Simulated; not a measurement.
# Electron bands of W₂C

W₂C, trigonal, space group P3̄m1 (No. 164), a = 3.070 Å and c = 4.678 Å. The plot shows bands taken from a PBEsol calculation by the program (a plane-wave cutoff of 420 eV and 12 × 12 × 8 k-points). Dots are the computed points. Zero is the Fermi level.

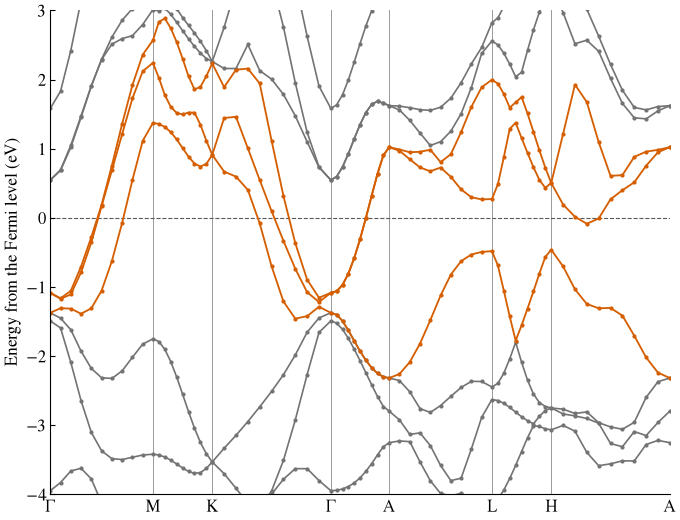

There is no gap: three bands pass through the Fermi level on the path. The lowest of them runs from −2.32 eV at A to 1.37 eV at M. Another, higher up, runs from −1.22 eV between Γ and K (about 10 % of the way from Γ) to 2.24 eV at M. Spin–orbit coupling is left out; with W in the crystal it would split and shift some of these bands, gaps included.

Measured cost: 11 s on 2 threads of Intel Xeon Platinum 8488C (Sapphire Rapids), shared host (SCF, bands and DOS, PBEsol, W2C, 3 atoms, k-mesh 12×12×8, cutoff 420 eV, dense mesh 24×24×14).
